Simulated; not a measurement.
# AlN and GaN side by side

AlN and GaN in one structure type (P6₃mc), both calculated with the LDA functional. They differ in one element alone, Al and Ga, which stand in one column of the periodic table. Each panel has its zero at its own valence-band top.

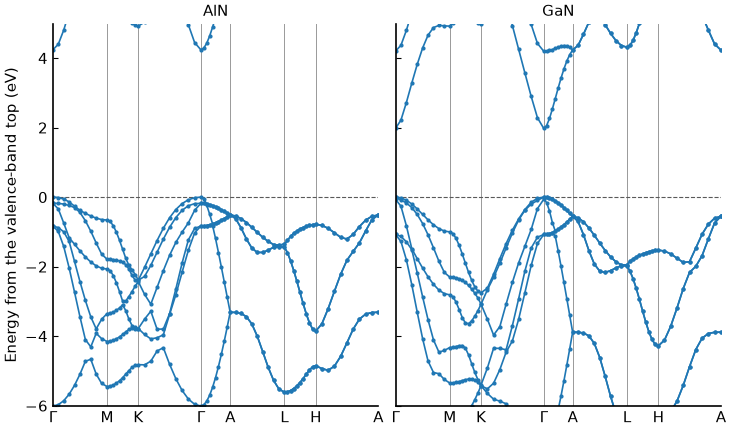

```
compound  a (Å)  gap on the path (eV)    kind  valence top  conduction bottom
     AlN   3.11                  4.24  direct            Γ                  Γ
     GaN   3.18                  1.98  direct            Γ                  Γ
```

From AlN to GaN the gap falls, from 4.24 to 1.98 eV. Both gaps are direct on this path.

Measured cost of the runs behind these results (SCF and bands, LDA, 4 atoms, k-mesh 9×9×4, cutoff 420 eV), all on 1 × NVIDIA H100 80GB HBM3 (shared by up to 6 runs) with 3 threads of AMD EPYC 7R13 (Zen 3), shared host:

| formula | wall time |
| --- | --- |
| AlN | 15 s |
| GaN | 8.8 s |
